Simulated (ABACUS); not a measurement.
# Single-point calculation at one volume of an equation of state of MgO (part 1 of 2)

System: MgO (Fm-3m, 2 atoms in the cell).
Method: Kohn-Sham DFT of a periodic cell, PBE, SPMS ONCV 1.0 PBE, no spin polarisation (ABACUS 3.10.1).

The structure derives from a Materials Project entry. It belongs to a series of runs on one base structure; here: volume scaled by 0.94.

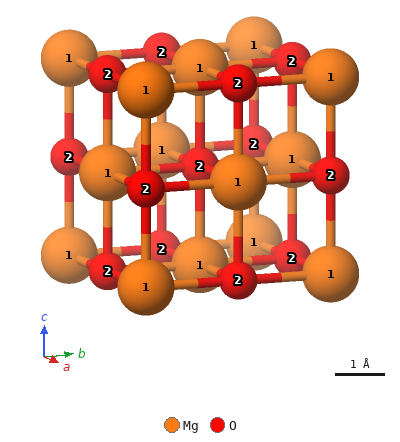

The input geometry (ball-and-stick view of the cell 4 times as large as that of the calculation, set on its symmetry axes, seen slightly off an axis; atoms are numbered from 1 in the order of the input). Near neighbours in the crystal (not all of them lie inside the picture): Mg has 6 O at 2.05 Å; O has 6 Mg at 2.05 Å.

Input file:
```
INPUT_PARAMETERS
suffix              MgO
calculation         scf
basis_type          lcao
pseudo_dir          ./
orbital_dir         ./
symmetry            1
dft_functional      pbe
ecutwfc             100
pseudo_rcut         10
nspin               1
nbands              9
ks_solver           genelpa
smearing_method     fd
smearing_sigma      0.00367493
scf_thr             1e-07
scf_nmax            100
mixing_type         broyden
mixing_beta         0.7
cal_force           1
cal_stress          1
out_mul             1
```

File STRU:
```
ATOMIC_SPECIES
Mg 24.3050 12_Mg_10_1.9_2.0_pbe_v1.0.upf
O 15.9990 08_O_6_1.2_1.4_pbe_n_v1.0.upf

NUMERICAL_ORBITAL
Mg_confined-atom_8au_2s1p.orb
O_confined-atom_6au_1s1p.orb

LATTICE_CONSTANT
1.8897261246

LATTICE_VECTORS
0.0000000000 2.0541934342 2.0541934342
2.0541934342 0.0000000000 2.0541934342
2.0541934342 2.0541934342 0.0000000000

ATOMIC_POSITIONS
Cartesian

Mg
0.0
1
0.0000000000 0.0000000000 0.0000000000 1 1 1

O
0.0
1
2.0541934342 2.0541934342 2.0541934342 1 1 1
```

File KPT:
```
K_POINTS
0
Gamma
10 10 10 0 0 0
```

Run on 4 threads of Intel Xeon @ 2.50GHz (Skylake/Cascade Lake), 16 GiB of memory available, shared host.

Run as:
```bash
OMP_NUM_THREADS=1 mpirun -np 4 abacus > log
```

Log:
```
ABACUS v3.10.1

               Atomic-orbital Based Ab-initio Computation at UStc

 ------------------------------------------------------------------------------------

 READING GENERAL INFORMATION
                           global_out_dir = OUT.MgO/
                           global_in_card = INPUT
                               pseudo_dir = ./
                              orbital_dir = ./
                                    DSIZE = 4
                                    GSIZE = 1

 READING UNITCELL INFORMATION
                                    ntype = 2
                  lattice constant (Bohr) = 1.88973
              lattice constant (Angstrom) = 1

 READING ATOM TYPE 1
                               atom label = Mg
                      L=0, number of zeta = 2
                      L=1, number of zeta = 1
             number of atom for this type = 1

 READING ATOM TYPE 2
                               atom label = O
                      L=0, number of zeta = 1
                      L=1, number of zeta = 1
             number of atom for this type = 1

                        TOTAL ATOM NUMBER = 2
CARTESIAN COORDINATES ( UNIT =       1.889726124600 Bohr ).
    atom                   x                   y                   z     mag                  vx                  vy                  vz
tauc_Mg1            0.0000000000        0.0000000000        0.0000000000  0.0000        0.0000000000        0.0000000000        0.0000000000
tauc_O1            2.0541934342        2.0541934342        2.0541934342  0.0000        0.0000000000        0.0000000000        0.0000000000

                          Volume (Bohr^3) = 116.991
                             Volume (A^3) = 17.3362

 Lattice vectors: (Cartesian coordinate: in unit of a_0)
                   +0            +2.05419            +2.05419
             +2.05419                  +0            +2.05419
             +2.05419            +2.05419                  +0
 Reciprocal vectors: (Cartesian coordinate: in unit of 2 pi/a_0)
            -0.243405           +0.243405           +0.243405
            +0.243405           -0.243405           +0.243405
            +0.243405           +0.243405           -0.243405
 The esolver type has been set to : ksdft_lcao

                PAO radial cut off (Bohr) = 10

 Read in pseudopotential file is 12_Mg_10_1.9_2.0_pbe_v1.0.upf
                     pseudopotential type = NC
          exchange-correlation functional = PBE
                 nonlocal core correction = 0
                        valence electrons = 10
                                     lmax = 1
                           number of zeta = 3
                     number of projectors = 4
                           L of projector = 0
                           L of projector = 0
                           L of projector = 1
                           L of projector = 1
                PAO radial cut off (Bohr) = 10

 Read in pseudopotential file is 08_O_6_1.2_1.4_pbe_n_v1.0.upf
                     pseudopotential type = NC
          exchange-correlation functional = PBE
                 nonlocal core correction = 1
                        valence electrons = 6
                                     lmax = 2
                           number of zeta = 2
                     number of projectors = 5
                           L of projector = 0
                           L of projector = 0
                           L of projector = 1
                           L of projector = 1
                           L of projector = 2
     initial pseudo atomic orbital number = 9

 SETUP THE ELECTRONS NUMBER
            electron number of element Mg = 10
      total electron number of element Mg = 10
             electron number of element O = 6
       total electron number of element O = 6
            AUTOSET number of electrons:  = 16
                           occupied bands = 8
                                   NLOCAL = 9
                                   NBANDS = 9
                                   NBANDS = 9
                                   NLOCAL = 9

%%%%%%%%%%%%%%%%%%%%%%%%%%%%%%%%%%%%%%%%%%%%%%%%%%%%%%%%%%%%%%%%%%%%%%%%%%%%%%%%%%%%%%%%%%%%%%%%%%%%%%%%%%
 Warning: the number of valence electrons in pseudopotential > 2 for Mg: [Ne] 3s2
 Pseudopotentials with additional electrons can yield (more) accurate outcomes, but may be less efficient.
 If you're confident that your chosen pseudopotential is appropriate, you can safely ignore this warning.
%%%%%%%%%%%%%%%%%%%%%%%%%%%%%%%%%%%%%%%%%%%%%%%%%%%%%%%%%%%%%%%%%%%%%%%%%%%%%%%%%%%%%%%%%%%%%%%%%%%%%%%%%%

 SETUP THE PLANE WAVE BASIS
 energy cutoff for charge/potential (unit:Ry) = 400
            fft grid for charge/potential = [ 36, 36, 36 ]
                        fft grid division = [ 3, 3, 3 ]
        big fft grid for charge/potential = [ 12, 12, 12 ]
                                     nbxx = 432
                                     nrxx = 11664

 SETUP PLANE WAVES FOR CHARGE/POTENTIAL
                    number of plane waves = 15665
                         number of sticks = 835

 PARALLEL PW FOR CHARGE/POTENTIAL
     PROC   COLUMNS(POT)             PW
        1            209           3917
        2            208           3916
        3            210           3916
        4            208           3916
 --------------- sum -------------------
        4            835          15665
                            number of |g| = 204
                                  max |g| = 36.0214
                                  min |g| = 0.177737

----------- Double Check Mixing Parameters Begin ------------
mixing_type: broyden
mixing_beta: 0.7
mixing_gg0: 1
mixing_gg0_min: 0.1
mixing_ndim: 8
----------- Double Check Mixing Parameters End ------------

 LATTICE VECTORS: (CARTESIAN COORDINATE: IN UNIT OF A0)
                   +0            +2.05419            +2.05419
             +2.05419                  +0            +2.05419
             +2.05419            +2.05419                  +0
                       right hand lattice = 1
                                   NORM_A = 2.90507
                                   NORM_B = 2.90507
                                   NORM_C = 2.90507
                           ALPHA (DEGREE) = 60
                           BETA  (DEGREE) = 60
                           GAMMA (DEGREE) = 60

 The lattice vectors have been changed (STRU_SIMPLE.cif)

(for optimal symmetric configuration:)
                             BRAVAIS TYPE = 3
                     BRAVAIS LATTICE NAME = 03. Cubic F (face-centered)
                                    ibrav = 3
                                    IBRAV = 3
                                  BRAVAIS = FACE CENTERED CUBIC
                       LATTICE CONSTANT A = 4.10839
Original cell was already a primitive cell.
                        ROTATION MATRICES = 48
              PURE POINT GROUP OPERATIONS = 48
                   SPACE GROUP OPERATIONS = 48
                              POINT GROUP = O_h
               POINT GROUP IN SPACE GROUP = O_h

 SETUP K-POINTS
                                    nspin = 1
                   Input type of k points = Monkhorst-Pack(Gamma)
                                   nkstot = 1000
                       right hand lattice = 1
(for reciprocal lattice: )
                             BRAVAIS TYPE = 2
                     BRAVAIS LATTICE NAME = 02. Cubic I (body-centered)
                                    ibrav = 2
                       right hand lattice = 1
(for k-lattice: )
                             BRAVAIS TYPE = 2
                     BRAVAIS LATTICE NAME = 02. Cubic I (body-centered)
                                    ibrav = 2
                       right hand lattice = 1
                        ROTATION MATRICES = 48
                               nkstot_ibz = 47
K-POINTS REDUCTION ACCORDING TO SYMMETRY
     IBZ    DIRECT_X    DIRECT_Y    DIRECT_Z  WEIGHT  ibz2bz
       1  0.00000000  0.00000000  0.00000000  0.0010       0
       2  0.10000000  0.10000000  0.10000000  0.0080       1
       3  0.20000000  0.20000000  0.20000000  0.0080       2
       4  0.30000000  0.30000000  0.30000000  0.0080       3
       5  0.40000000  0.40000000  0.40000000  0.0080       4
       6  0.50000000  0.50000000  0.50000000  0.0040       5
       7  0.10000000  0.10000000  0.00000000  0.0060      11
       8  0.20000000  0.20000000  0.10000000  0.0240      12
       9  0.30000000  0.30000000  0.20000000  0.0240      13
      10  0.40000000  0.40000000  0.30000000  0.0240      14
      11  0.50000000  0.50000000  0.40000000  0.0240      15
      12  0.50000000  0.40000000  0.40000000  0.0240      16
      13  0.40000000  0.30000000  0.30000000  0.0240      17
      14  0.30000000  0.20000000  0.20000000  0.0240      18
      15  0.10000000  0.10000000  0.20000000  0.0120      19
      16  0.20000000  0.20000000  0.00000000  0.0060      22
      17  0.30000000  0.30000000  0.10000000  0.0240      23
      18  0.40000000  0.40000000  0.20000000  0.0240      24
      19  0.50000000  0.50000000  0.30000000  0.0240      25
      20 -0.40000000  0.40000000  0.40000000  0.0240      26
      21  0.50000000  0.30000000  0.30000000  0.0240      27
      22  0.40000000  0.20000000  0.20000000  0.0120      28
      23  0.30000000  0.30000000  0.00000000  0.0060      33
      24  0.40000000  0.40000000  0.10000000  0.0240      34
      25  0.50000000  0.50000000  0.20000000  0.0240      35
      26 -0.30000000  0.40000000  0.40000000  0.0240      36
      27 -0.40000000  0.30000000  0.30000000  0.0120      37
      28  0.40000000  0.40000000  0.00000000  0.0060      44
      29  0.50000000  0.50000000  0.10000000  0.0240      45
      30 -0.20000000  0.40000000  0.40000000  0.0120      46
[... 17 further k points ...]

                               nkstot now = 47
[... K-POINTS DIRECT COORDINATES: 47 rows ...]

           k-point number in this process = 47
       minimum distributed K point number = 47
[... stars of the k points ...]

[... K-POINTS CARTESIAN COORDINATES: 47 rows ...]

[... K-POINTS DIRECT COORDINATES: 47 rows ...]

 SETUP PLANE WAVES FOR WAVE FUNCTIONS
     energy cutoff for wavefunc (unit:Ry) = 100
              fft grid for wave functions = [ 36, 36, 36 ]
                    number of plane waves = 2733
                         number of sticks = 253

 PARALLEL PW FOR WAVE FUNCTIONS
     PROC   COLUMNS(POT)             PW
        1             64            686
        2             63            682
        3             63            683
        4             63            682
 --------------- sum -------------------
        4            253           2733

 SET NONLOCAL PSEUDOPOTENTIAL PROJECTORS
 SET NONLOCAL PSEUDOPOTENTIAL PROJECTORS
 max number of nonlocal projetors among all species is 5

 -------------------------------------------
 SELF-CONSISTENT
 -------------------------------------------

 SETUP SEARCHING RADIUS FOR PROGRAM TO SEARCH ADJACENT ATOMS
                  longest orb rcut (Bohr) = 8
   longest nonlocal projector rcut (Bohr) = 2.02
                     search radius (Bohr) = 20
              searching radius is (Bohr)) = 20
         searching radius unit is (Bohr)) = 1.89
                         PeriodicBoundary = 1
                        Radius(unit:lat0) = 10.6
                                   glayer = [ 6, 6, 6 ]
                             glayer_minus = [ 5, 5, 5 ]

Find the coordinate range of the input atom(unit:lat0).
                                  min_tau = [ -20.5, -20.5, -20.5 ]
                                  max_tau = [ 22.6, 22.6, 22.6 ]
                                BoxNumber = [ 11, 11, 11 ]

 SETUP EXTENDED REAL SPACE GRID FOR GRID INTEGRATION
                          real space grid = [ 36, 36, 36 ]
                 big cell numbers in grid = [ 12, 12, 12 ]
             meshcell numbers in big cell = [ 3, 3, 3 ]
                        extended fft grid = [ 22, 22, 22 ]
                dimension of extened grid = [ 57, 57, 57 ]
                            UnitCellTotal = 125
              Atom number in sub-FFT-grid = 2
    Local orbitals number in sub-FFT-grid = 9
                                ParaV.nnr = 4173
                                 init_chg = atomic

 LCAO ALGORITHM --------------- ION=   1  ELEC=   1--------------------------------

 Density error is 0.146715105814
```
